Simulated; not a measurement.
# Sr2CoCl2O2: checking a spin model with pencil and paper

Given the computed couplings of Sr2CoCl2O2, work out by hand what they imply, and check the program's own numbers.

Program: an electronic-structure code. Level of theory: PBEsol with U = 3.5 eV on Co d; plane-wave spin-polarised DFT, collinear, default PAW files, exchange couplings from one run's states. Results are calculated unless marked as measured.

In doubt: couplings from runs with rigid moments are approximate, which bears on exchange couplings and what follows from them.

## 1. The structure

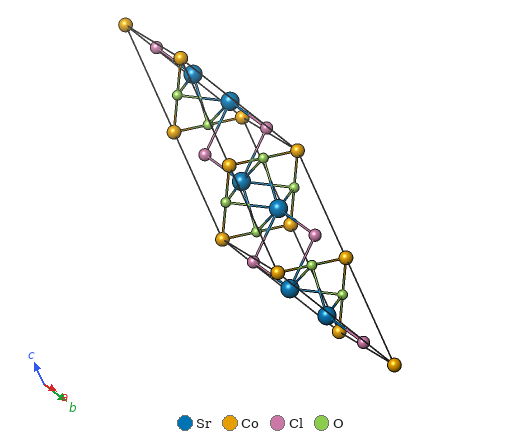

The cell as given, slightly off an axis (strontium blue, cobalt orange, chlorine pink, oxygen green). Bonds to atoms that aren't drawn are left out. Some periodic images of atoms are drawn too.

## 2. Given

File input.yaml:

```yaml
crystal:
  lattice:
    - [-2.0200396031, 2.0200396031, 7.625490793]
    - [2.0200396031, -2.0200396031, 7.625490793]
    - [4.0400792062, 4.0400792062, -15.250981586]
  atoms:
    - { symbol: Sr, position: [0.39250287, 0.39250287, 0.0] }
    - { symbol: Sr, position: [0.39250287, 0.39250287, 0.5] }
    - { symbol: Sr, position: [0.60749713, 0.60749713, 0.0] }
    - { symbol: Sr, position: [0.60749713, 0.60749713, 0.5] }
    - { symbol: Co, position: [0.0, 0.0, 0.0], spin: 2.4 }
    - { symbol: Co, position: [0.0, 0.0, 0.5], spin: -2.4 }
    - { symbol: Cl, position: [0.82020383, 0.82020383, 0.0] }
    - { symbol: Cl, position: [0.82020383, 0.82020383, 0.5] }
    - { symbol: Cl, position: [0.17979617, 0.17979617, 0.0] }
    - { symbol: Cl, position: [0.17979617, 0.17979617, 0.5] }
    - { symbol: O, position: [0.0, 0.5, 0.25] }
    - { symbol: O, position: [0.0, 0.5, 0.75] }
    - { symbol: O, position: [0.5, 0.0, 0.25] }
    - { symbol: O, position: [0.5, 0.0, 0.75] }
magnetization:
  spin_polarized: true
kpoints:
  mp_grid: { grid: [10, 10, 5] }
  band_path:
    path:
      - [0.0, 0.0, 0.0]
      - [-0.5, -0.5, 1.0]
      - [-0.2850876409, -0.7149123591, 1.0]
      - [0.2850876409, -0.2850876409, 0.0]
      - [0.0, 0.0, 0.0]
      - [0.0, 0.0, -0.5]
      - [0.2850876409, -0.2850876409, -0.5]
    npoints: 11
hamiltonian:
  xc: pbesol
  hubbard:
    sites: [{ species: Co, l: d, u_eff: 3.5, starting_ns: occupation_matrices }]
    projectors: ortho-atomic
scf:
  occupations: { method: fermi_dirac, width: 0.1 }
  lower_state_search: "off"
output:
  write_bands: true
  eigenstates:
    nscf_kmesh: { grid: [10, 10, 5] }
    top_band: c126
    exchange_couplings: { magnetic: [{ species: Co }], moments: rigid }
checkpoint:
  read: ground.run
```

Run with:

```
> dft run input.yaml --threads 4 --pin off --max-ram 8192MiB --backend cpu --events-out ev --progress --plain --runs-dir out
```

Numbers of over 12 decimals in the logs are rounded to 6 here.

Log:

```text
[...]
k-point 1 ↑: bands = [... 59 lower, 7.2780, 7.9196, 7.9330, 7.9515, 10.6845, 11.1008, 12.0197, 12.2713, ... 13 higher]
  k-point 2 ↑: bands = [... 59 lower, 6.9463, 7.7022, 7.7680, 8.3710, 10.7359, 11.1343, 11.6651, 13.1836, ... 13 higher]
  k-point 92 ↓: bands = [... 59 lower, 6.9432, 7.6342, 7.7714, 8.3612, 10.7221, 11.1864, 11.6555, 12.5299, ... 13 higher]
Occupation matrices written to <dir>
[key lines of the parts left out:]
SCF converged after 14 iterations
Magnetization: 0.0000 μB (63.0000 up, 63.0000 down)
Free energy (F): -30658.828697 eV
Fermi energy:    9.468389 eV
```

Wall time 3.4 min (4 threads of AMD EPYC 9R14 (Zen 4), shared host); peak memory 5.5 GiB.

This run about the antiferromagnetic state, at rigid moments, gave the couplings below. The convention is E = −Σ J_ij e_i·e_j over ordered pairs of unit vectors, so every pair counts twice and J > 0 favours parallel moments. The Co atoms that carry the moments see the same couplings, so one of them stands for all; s is +1 for neighbours whose moment is parallel in this state and −1 for opposed ones.

| distance (Å) | neighbours z | s | J (meV) |
| --- | --- | --- | --- |
| 4.04 | 4 | -1 | -11.9 |
| 5.71 | 4 | +1 | 0.498 |

Shells beyond 5.71 Å are left out: from this cut on the running sum stays, over the next shells, within 2.5 % of the sum out to 11.4 Å, so closeness to the program's value is partly built in; the exercise shows the formula.

## 3. Mean-field temperature

In mean field each spin sees h = 2 J₀ m along its own direction, with J₀ = Σ z s J (the 2 comes from counting each pair twice). For classical unit spins m = coth x − 1/x with x = h/k_BT, which is x/3 for small x, so order sets in at k_BT = 2 J₀/3.

| distance (Å) | z × s × J | term (meV) | running J₀ (meV) | 2 J₀/3k_B (K) |
| --- | --- | --- | --- | --- |
| 4.04 | 4 × (-1) × (-11.9) | 47.6 | 47.6 | 368 |
| 5.71 | 4 × (+1) × (0.498) | 1.99 | 49.6 | 384 |

With k_B = 0.08617 meV/K: T = 2 × 49.59 / (3 × 0.08617) = 384 K. The program, summing all shells, gives 389 K.

## 4. A check against total energies

The energy of a collinear order is −Σ z s J a spin, with the signs s of that order. Summed by program over every pair out to 11.4 Å, against the free energies of self-consistent runs at a smearing of 0.1 eV (meV a magnetic atom, above «antiferro q=(0,0,1/2) +−»; q in fractions of the reciprocal vectors of the smallest cell):

| typed order | from the couplings | self-consistent | largest moment (μB) |
| --- | --- | --- | --- |
| antiferro q=(0,1/2,0) +− | 52.4 | 53.8 | 2.44 |
| ferro + | 97.0 | 123 | 2.46 |

## 5. What came out

```json
{"J₀ from the table": "49.6 meV", "mean-field temperature by hand": "384 K", "mean-field temperature of the program": "389 K"}
```

The table gives J₀ = 49.6 meV and a mean-field temperature of 384 K, 1.3 % from the program's value. Summed by distance, the neighbours at 4.04 Å support the order most, with 47.6 meV. The couplings miss the energies of the other orders by up to 21 %; leaving out the last 1 Å of pairs moves the sums by under 0.01 meV. Couplings as large as those listed do not join the spins in all three directions, so the real order hangs on weaker ones, and an isotropic model of layers or chains alone would not order above 0 K. Mean field leaves out fluctuations and overshoots; the program gave no Tyablikov temperature for this state.

To bear in mind: Couplings at another state differ pair by pair by 37 % of their summed size (both at rigid moments), so a Heisenberg model is only rough here. This exercise is set only for crystals whose listed pairs give the program's mean-field value within 4 %, so that agreement is no test of the method. Temperatures are for classical spins of fixed length. Couplings at rigid moments can miss size and sign. The cell is a computed entry of a database, at its computed volume; whether it is the phase that this substance takes at low temperature was not checked, so the results belong to this structure alone. Left out of this account: 3 Monte Carlo runs that failed a check (kept pairs that miss the full mean field or do not join the spins in all directions, a cold end out of equilibrium, or a doubtful anisotropy). The program's own search for lower states was off in the run that this rests on.

[Logs and program files are shortened in this print: banners, set-up blocks, solver, clock and traceback lines can be left out without a mark of their own.]

[Logs are printed without paths, hosts, clocks, repeated set-up lines and the standing remarks that a program may print on its own settings, such as how far it seeks lower states.]

[Hosts, paths, dates, database ids (printed as entryN), source tags and the programs' standing remarks are cut or masked in the printed files.]

[Where a cell is said to come from a database of computed structures, the database is the Materials Project.]
